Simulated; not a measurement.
Run report: EuAl3Ag2, single-point calculation

EuAl3Ag2 (P6/mmm, 6 atoms in the cell), computed with DFT, PBEsol, plane waves, PAW, spin-polarised.

The structure derives from a Materials Project entry. Figures and captions count atoms from 1; the log counts them from 0 in places.

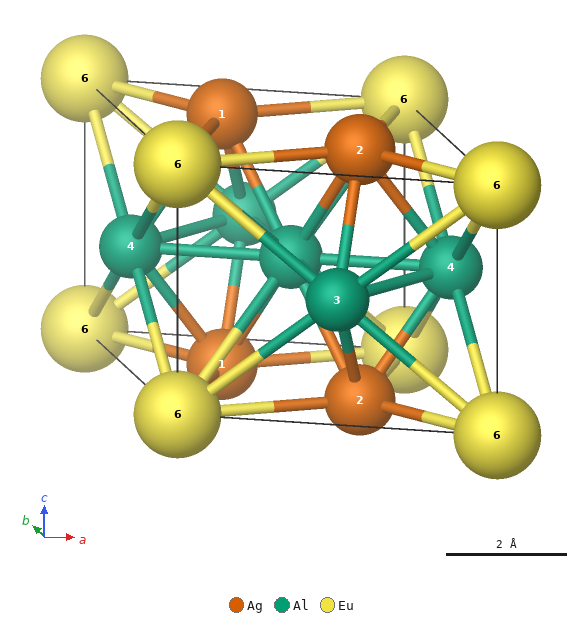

The structure as given in the input (ball-and-stick view of the cell of the calculation, seen slightly off an axis; atoms are numbered from 1 in the order of the input). An atom can appear more than once, as a periodic image.

**Key numbers**

| quantity | value |
| --- | --- |
| outcome | converged |
| space group (tolerance 0.01 Å) | P6/mmm (191) |
| electrons treated | 64 |
| free energy | −25284.7904 eV |
| Fermi energy | 12.044 eV |
| gap on the k-point mesh | none (metallic) |
| net moment of the cell | 6.85 μB |
| integrated absolute moment | 6.91 μB |
| pressure | −0.07 GPa |
| largest force (length of the vector) | under 0.001 eV/Å |
| hardware | 8 threads of Arm Neoverse V1, 24 GiB of memory available, shared host |
| wall time | 6 s (CPU time 44 s) |
| peak memory | 0.71 GiB |

**Remarks**

Settings chosen away from the usual ones: scf.occupations.width set to 0.3 (from 0.05). These settings are looser than, or depart from, a standard set-up, so the numbers are not reference values for this system.

**Input**
```yaml
crystal:
  lattice:
    - [5.5142520835, 2.9e-09, 0.0]
    - [-2.7571260442, 4.7754823858, 0.0]
    - [0.0, 0.0, 4.3560543591]
  atoms:
    - { symbol: Ag, position: [0.3333333333, 0.6666666667, 0.0] }
    - { symbol: Ag, position: [0.6666666667, 0.3333333333, 0.0] }
    - { symbol: Al, position: [0.5, 0.0, 0.5] }
    - { symbol: Al, position: [0.0, 0.5, 0.5] }
    - { symbol: Al, position: [0.5, 0.5, 0.5] }
    - { symbol: Eu, position: [0.0, 0.0, 0.0], spin: 7.4 }
basis:
  ecutwfc: 420
kpoints:
  mp_grid: { grid: [6, 6, 8] }
hamiltonian:
  xc: pbesol
scf:
  occupations: { method: gaussian, width: 0.3 }
  lower_state_search: "off"
output:
  forces: true
  eigenvalues: true
  stress: true
magnetization:
  spin_polarized: true
```

Run as:
```bash
dft run input.yaml --threads 8 --pin off --max-ram 14336MiB --backend cpu --events-out ev --progress --plain --runs-dir out
```

**Log**
```
Engine: dft, aarch64-unknown-linux-gnu
Pseudopotentials: kind: paw
Pseudopotential: Ag, paw, valence charge 19, recommended cutoff 420 eV (normal), Ag.paw
Pseudopotential: Al, paw, valence charge 3, recommended cutoff 420 eV (normal), Al.paw
Pseudopotential: Eu, paw, valence charge 17, recommended cutoff 420 eV (normal), Eu.paw
Functional definition: PBEsol
  exchange = pbesol_x
  correlation = pbesol_c
Crystal: 6 atoms, lattice volume = 114.709 Å³
Basis set: ecut = 420 eV, 2253 PW (Γ), exchange–correlation on 80×80×60 points (8 copies of the dense FFT grid, shifted against one another)
Bands: 43, of which v1, the nominal top of the filled ones, is band 32 counted from 1 (31 counted from 0)
Symmetry: 24 space group operations
Space group: P6/mmm (ITA 191), of the structure as read, at distance tolerance 4.9e-5 Å
Magnetic group: BNS 191.233 (UNI 1463), of the structure as read, at distance tolerance 4.9e-5 Å
k-points: 35 of 288
Non-local potential: Ag, projectors of the file, l = 0: 3, l = 1: 2, l = 2: 2, l = 3: 1
Non-local potential: Al, projectors of the file, l = 0: 2, l = 1: 2, l = 2: 1
Non-local potential: Eu, projectors of the file, l = 0: 3, l = 1: 2, l = 2: 2, l = 3: 3
PAW form: soft (Blöchl's): semilocal exchange-correlation on the pseudo side does not see the compensation charge
PAW frozen core: Ag, regenerated for the run's functional, and the local potential with it (the file was generated under x = pbe(κ = 0.804, μ = 0.2195149727645171), c = pbe(β = 0.06672455060314922))
PAW frozen core: Al, regenerated for the run's functional, and the local potential with it (the file was generated under x = pbe(κ = 0.804, μ = 0.2195149727645171), c = pbe(β = 0.06672455060314922))
PAW frozen core: Eu, regenerated for the run's functional, and the local potential with it (the file was generated under x = pbe(κ = 0.804, μ = 0.2195149727645171), c = pbe(β = 0.06672455060314922))
PAW one-centre angular grid: Ag, 590 points (default); XC on 64 Gauss nodes
PAW one-centre angular grid: Al, 110 points (default); XC on 64 Gauss nodes
PAW one-centre angular grid: Eu, 590 points (default); XC on 64 Gauss nodes
Initial density: superposition of atomic densities (chi_scale 0.1, normalization cell)
Starting moments: Σ|m| = 7.4 μB on 1 of 6 sites
Initial wavefunctions: pseudopotential atomic-orbital guess
Functional: x = pbesol(κ = 0.804, μ = 0.12345679012345678), c = pbesol(β = 0.046)
SCF iter   1: F=—  HF=-25285.847813 eV  |F-HF|=—  |Δ(HF+E_count)|=         —  Δρ=1.90e-1 (↑1.90e-1 ↓1.44e-1)  dr2=1.94e1  dr2_m=2.66e1  M=7.413 μB ∫|m|=7.631 μB  β_m=1.00  ethr=3.10e-3  ⟨swp⟩=6.5  Hψ=11449  notcnv=0
preconditioner: auto → Kerker (q_TF=auto, 2.475 Å⁻¹)  [metal: Δε(μ)=0.034 eV  Ē_g=7.852 eV  σ=0.300 eV  W_gap=0.06  n_scr=26 (ndim 8)  ℏωp=23.5 eV  f_vac=0.000  D(μ)=2.03/eV (n_scr^D=8)]
spin=Collinear: Kerker preconditioning applied to the charge; magnetization (m = ρ↑ − ρ↓) channel mixes plain (no charge-response kernel on spin).
SCF iter   2: F=—  HF=-25277.493823 eV  |F-HF|=—  |Δ(HF+E_count)|=    8.35e0  Δρ=2.36e-2 (↑1.82e-2 ↓2.36e-2)  dr2=2.03e0  dr2_m=1.26e-1  M=6.895 μB ∫|m|=7.049 μB  β_m=0.30  ethr=3.10e-3  ⟨swp⟩=3.0  Hψ=7612  notcnv=0  defer=110
SCF iter   3: F=—  HF=-25280.724854 eV  |F-HF|=—  |Δ(HF+E_count)|=    3.23e0  Δρ=3.12e-2 (↑3.12e-2 ↓1.15e-2)  dr2=1.23e0  dr2_m=3.36e-1  M=7.110 μB ∫|m|=7.236 μB  β_m=1.00  ethr=3.10e-3  ⟨swp⟩=2.0  Hψ=5133  notcnv=0  defer=141
SCF iter   4: F=—  HF=-25282.660615 eV  |F-HF|=—  |Δ(HF+E_count)|=    1.94e0  Δρ=9.09e-3 (↑9.09e-3 ↓7.62e-3)  dr2=1.60e-1  dr2_m=2.06e-2  M=6.840 μB ∫|m|=6.929 μB  β_m=0.30  ethr=1.92e-3  ⟨swp⟩=2.7  Hψ=5463  notcnv=0  defer=142
SCF iter   5: F=—  HF=-25283.786008 eV  |F-HF|=—  |Δ(HF+E_count)|=    1.13e0  Δρ=4.04e-3 (↑3.17e-3 ↓4.04e-3)  dr2=4.23e-2  dr2_m=4.68e-3  M=6.883 μB ∫|m|=6.959 μB  β_m=1.00  ethr=2.49e-4  ⟨swp⟩=2.1  Hψ=5993  notcnv=0  defer=147
SCF iter   6: F=—  HF=-25284.368066 eV  |F-HF|=—  |Δ(HF+E_count)|=   5.82e-1  Δρ=1.79e-3 (↑1.04e-3 ↓1.79e-3)  dr2=4.75e-3  dr2_m=7.03e-4  M=6.860 μB ∫|m|=6.928 μB  β_m=0.30  ethr=6.61e-5  ⟨swp⟩=2.0  Hψ=4791  notcnv=0  defer=148
SCF iter   7: F=—  HF=-25284.616386 eV  |F-HF|=—  |Δ(HF+E_count)|=   2.48e-1  Δρ=2.05e-2 (↑2.05e-2 ↓1.67e-3)  dr2=4.69e-1  dr2_m=1.22e-1  M=6.639 μB ∫|m|=6.711 μB  β_m=0.30  ethr=7.43e-6  ⟨swp⟩=2.6  Hψ=5335  notcnv=0  defer=149
SCF iter   8: F=—  HF=-25284.694467 eV  |F-HF|=—  |Δ(HF+E_count)|=   7.81e-2  Δρ=1.03e-2 (↑1.03e-2 ↓1.34e-3)  dr2=1.05e-1  dr2_m=3.27e-2  M=6.928 μB ∫|m|=6.993 μB  β_m=1.00  ethr=7.43e-6  ⟨swp⟩=2.6  Hψ=5491  notcnv=0  defer=143
SCF iter   9: F=—  HF=-25284.739452 eV  |F-HF|=—  |Δ(HF+E_count)|=   4.50e-2  Δρ=1.09e-3 (↑1.09e-3 ↓9.72e-4)  dr2=1.99e-4  dr2_m=1.08e-3  M=6.843 μB ∫|m|=6.906 μB  β_m=0.30  ethr=7.43e-6  ⟨swp⟩=2.2  Hψ=5053  notcnv=0  defer=145
SCF iter  10: F=—  HF=-25284.764902 eV  |F-HF|=—  |Δ(HF+E_count)|=   2.54e-2  Δρ=1.42e-3 (↑1.42e-3 ↓8.18e-4)  dr2=3.90e-3  dr2_m=4.58e-4  M=6.863 μB ∫|m|=6.925 μB  β_m=1.00  ethr=3.11e-7  ⟨swp⟩=2.0  Hψ=4664  notcnv=0  defer=145
SCF iter  11: F=—  HF=-25284.779342 eV  |F-HF|=—  |Δ(HF+E_count)|=   1.44e-2  Δρ=1.73e-3 (↑1.73e-3 ↓2.74e-4)  dr2=2.76e-3  dr2_m=1.00e-3  M=6.833 μB ∫|m|=6.894 μB  β_m=0.30  ethr=3.11e-7  ⟨swp⟩=2.5  Hψ=4710  notcnv=0  defer=145
SCF iter  12: F=—  HF=-25284.784658 eV  |F-HF|=—  |Δ(HF+E_count)|=   5.32e-3  Δρ=1.77e-4 (↑1.77e-4 ↓1.59e-4)  dr2=2.38e-5  dr2_m=2.53e-5  M=6.849 μB ∫|m|=6.910 μB  β_m=1.00  ethr=3.11e-7  ⟨swp⟩=2.0  Hψ=4486  notcnv=0  defer=145
SCF iter  13: F=—  HF=-25284.787536 eV  |F-HF|=—  |Δ(HF+E_count)|=   2.88e-3  Δρ=2.35e-4 (↑2.35e-4 ↓7.50e-5)  dr2=1.09e-4  dr2_m=9.31e-6  M=6.851 μB ∫|m|=6.912 μB  β_m=1.00  ethr=3.72e-8  ⟨swp⟩=2.0  Hψ=4680  notcnv=0  defer=143
SCF iter  14: F=—  HF=-25284.789101 eV  |F-HF|=—  |Δ(HF+E_count)|=   1.56e-3  Δρ=1.27e-3 (↑1.27e-3 ↓7.37e-5)  dr2=1.85e-3  dr2_m=4.43e-4  M=6.836 μB ∫|m|=6.896 μB  β_m=0.30  ethr=3.72e-8  ⟨swp⟩=2.0  Hψ=4609  notcnv=0  defer=143
SCF iter  15: F=—  HF=-25284.789684 eV  |F-HF|=—  |Δ(HF+E_count)|=   5.83e-4  Δρ=3.97e-4 (↑3.97e-4 ↓1.11e-4)  dr2=3.07e-4  dr2_m=2.31e-5  M=6.843 μB ∫|m|=6.903 μB  β_m=0.30  ethr=3.72e-8  ⟨swp⟩=2.0  Hψ=4581  notcnv=0  defer=143
Mixer restart at iter 15: flushing history
spin-set hold released at iteration 15 (site moments' squared step at or under half its running peak, from the soft ceiling on): the magnetisation degrees of freedom join the quasi-Newton model from the next iteration; the mixer history was flushed
SCF iter  16: F=—  HF=-25284.790107 eV  |F-HF|=—  |Δ(HF+E_count)|=   4.23e-4  Δρ=1.22e-3 (↑1.22e-3 ↓1.01e-4)  dr2=1.58e-3  dr2_m=4.33e-4  M=6.859 μB ∫|m|=6.919 μB  β_m=0.65  ethr=3.72e-8  ⟨swp⟩=2.3  Hψ=4668  notcnv=0  defer=143  recentre
SCF iter  17: F=—  HF=-25284.790318 eV  |F-HF|=—  |Δ(HF+E_count)|=   2.11e-4  Δρ=5.80e-4 (↑5.80e-4 ↓4.78e-5)  dr2=3.90e-4  dr2_m=9.10e-5  M=6.853 μB ∫|m|=6.913 μB  β_m=0.82  ethr=3.72e-8  ⟨swp⟩=2.0  Hψ=4686  notcnv=0  defer=143
SCF iter  18: F=—  HF=-25284.790379 eV  |F-HF|=—  |Δ(HF+E_count)|=   6.10e-5  Δρ=5.90e-5 (↑5.90e-5 ↓7.41e-6)  dr2=4.00e-6  dr2_m=1.01e-6  M=6.847 μB ∫|m|=6.907 μB  β_m=0.91  ethr=3.72e-8  ⟨swp⟩=2.0  Hψ=4377  notcnv=0  defer=143
SCF iter  19: F=—  HF=-25284.790383 eV  |F-HF|=—  |Δ(HF+E_count)|=   4.11e-6  Δρ=3.07e-5 (↑3.07e-5 ↓2.05e-6)  dr2=1.13e-6  dr2_m=2.51e-7  M=6.848 μB ∫|m|=6.908 μB  β_m=0.96  ethr=6.25e-9  ⟨swp⟩=2.0  Hψ=3161  notcnv=0  defer=143
SCF iter  20: F=-25284.790383 eV  HF=-25284.790383 eV  |F-HF|=5.08e-9  |Δ(HF+E_count)|=   5.17e-8  Δρ=1.93e-6 (↑1.93e-6 ↓7.60e-7)  dr2=6.64e-9  dr2_m=7.78e-10  M=6.848 μB ∫|m|=6.908 μB  ethr=1.56e-10  ⟨swp⟩=10.6  Hψ=12320  notcnv=0
SCF 1 converged in 20 iterations: F = -25284.790383 eV  dr2 = 6.64e-9
  greatest PAW one-centre occupation: 1.001 electrons in one spin orbital (limit 2), on the Ag atom at site 1 (counted from 0), in its partial waves of l = 0
```

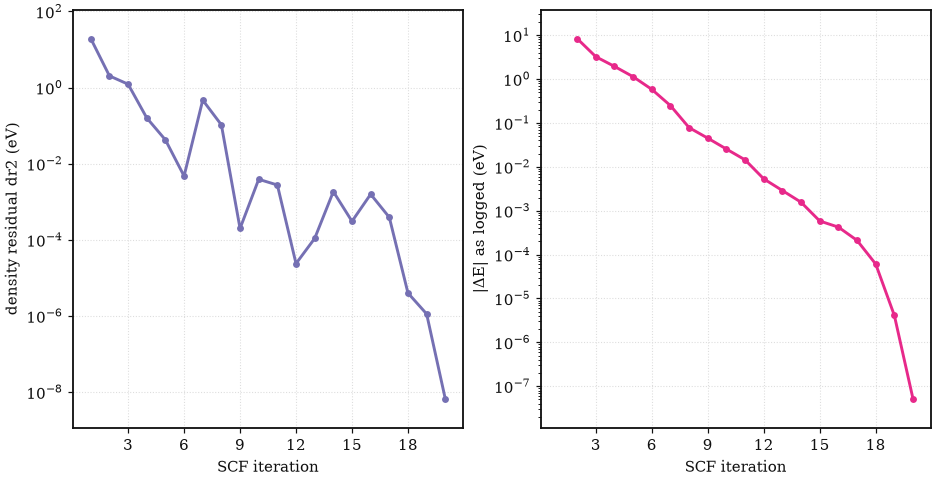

Convergence of the self-consistent field: density residual dr2 and size of the energy change against the SCF iteration. The residual falls unevenly and jumps up by a factor of two or more 5 times on the way down.

```
SCF converged after 20 iterations
Magnetization: 6.8479 μB (35.4239 up, 28.5761 down)
Absolute magnetization: 6.9101 μB (∫|ρ↑−ρ↓|, with the PAW one-centre terms)
Spin contamination: 0.1043 ħ² per cell (⟨S²⟩ above its minimum at these occupations)
Per-site moments (μB) at R_I (Å): [(0.0016118666232785958, 1.1128113246767823), (0.0016118666232784597, 1.1128113246767823), (-0.0056840572190314, 1.1128113246767823), (-0.005684057219032123, 1.1128113246767823), (-0.005684057219031307, 1.1128113246767826), (6.66424533398237, 1.3132576564844372)]
Free energy (F): -25284.790383 eV
Harris-Foulkes:  -25284.790383 eV  (|F-HF|=5.08e-9)
Internal energy: -25284.623443 eV  (E = F + TS)
E sigma→0 (E₀):  -25284.706913 eV
Entropy (-TS):   -0.166940 eV (-27.823 meV/atom)
Fermi energy:    12.044358 eV
--- Per-component energies (eV) ---
  E_band       = -637.690572
  E_kinetic    = 1480.075000
  E_local      = -8688.971309  (includes V_loc(G=0)·N_el)
  E_nonlocal   = 656.699416
  E_hartree    = 3861.316407
  E_xc         = -666.153334
  E_vxc        = -764.727148  (∫ρ·V_xc dr)
  E_paw        = -15311.386761  (= ΣΔE_a)
  E_vpaw       = -1043.400479  (= ΣTr[D̂ρ^β])
  E_aug_tail   = 0.000575  (compensation charges beyond the density's cutoff)
  E_ewald      = -6617.493162
  E_core_change = 1.289726  (= ΣΔE_core)
  E_smearing   = -0.166940  (= −TS)
  E_closure    = 0.000000  (closes the sum)
  Σ components = -25284.790383   (vs F -25284.790383, Δ=0.00e0)
--- Forces (eV/Å), atoms counted from 1 ---
  atom   1  Ag    -0.00000000    -0.00000000     0.00000000
  atom   2  Ag     0.00000000     0.00000000     0.00000000
  atom   3  Al     0.00000000    -0.00000000     0.00000000
  atom   4  Al    -0.00000000     0.00000000     0.00000000
  atom   5  Al    -0.00000000     0.00000000     0.00000000
  atom   6  Eu    -0.00000000    -0.00000000     0.00000000
  max |Σ_I F_I| component: 9.25e-18 eV/Å
--- Stress (GPa, compression-positive) ---
        0.008572       0.000000       0.000000
        0.000000       0.008572       0.000000
        0.000000       0.000000      -0.237010
  P = ⅓ Tr σ = -0.0733 GPa (-0.733 kbar)
--- Band table (eV; the first three rows and the last of 70) ---
  k-point 0 ↑: bands = ["-80.9957", "-80.9939", "-44.5595", "-44.5564", "-44.4427", "-44.4427", "-44.4247", "-44.4247", "-29.1957", "-7.9656", "-7.9656", "-7.8657", "2.4490", "5.3644", "5.8719", "6.0145", "6.0145", "6.2961", "6.2961", "6.5833", "6.5833", "6.6798", "6.6798", "8.8286", "8.8286", "9.5108", "10.3020", "10.8899", "10.8899", "11.2033", "11.5846", "11.6017", "11.6017", "11.6993", "11.7438", "11.7940", "11.7940", "14.0188", "14.5009", "14.5009", "15.6387", "15.6387", "15.6666"]
  k-point 1 ↑: bands = ["-80.9957", "-80.9939", "-44.5596", "-44.5564", "-44.4427", "-44.4427", "-44.4247", "-44.4247", "-29.1953", "-7.9640", "-7.9640", "-7.8789", "2.5908", "5.4849", "5.8817", "5.9102", "5.9102", "6.3388", "6.3388", "6.5298", "6.5298", "6.7071", "6.7071", "9.0240", "9.0240", "9.2893", "9.4335", "10.8808", "10.8808", "11.5101", "11.5851", "11.5989", "11.5989", "11.6633", "11.7655", "11.7655", "12.0736", "14.6364", "14.6364", "14.7001", "14.8524", "15.0288", "15.0288"]
  k-point 2 ↑: bands = ["-80.9957", "-80.9939", "-44.5598", "-44.5565", "-44.4427", "-44.4427", "-44.4247", "-44.4247", "-29.1945", "-7.9604", "-7.9604", "-7.9105", "3.0009", "5.7289", "5.7289", "5.8244", "5.8950", "6.3885", "6.3885", "6.4372", "6.4372", "6.7381", "6.7381", "7.8616", "9.1752", "9.5477", "9.5477", "10.8530", "10.8530", "11.5491", "11.5565", "11.5863", "11.5881", "11.5881", "11.7034", "11.7034", "12.8679", "13.7524", "13.9193", "13.9193", "15.0171", "15.0171", "16.0411"]
  k-point 34 ↓: bands = ["-80.9954", "-80.9954", "-44.5579", "-44.5579", "-44.4456", "-44.4350", "-44.4350", "-44.4244", "-26.2085", "-5.7722", "-5.7722", "-5.7533", "4.8268", "4.8268", "5.2600", "6.0105", "6.1576", "6.1576", "6.4489", "6.4489", "6.6298", "6.8374", "6.8374", "7.2667", "8.3932", "8.3932", "9.9627", "9.9790", "12.3392", "12.3392", "14.5226", "14.5226", "15.1314", "16.0055", "16.0055", "16.0866", "16.1227", "16.1314", "16.1988", "16.1988", "17.3973", "17.6738", "17.6738"]
```
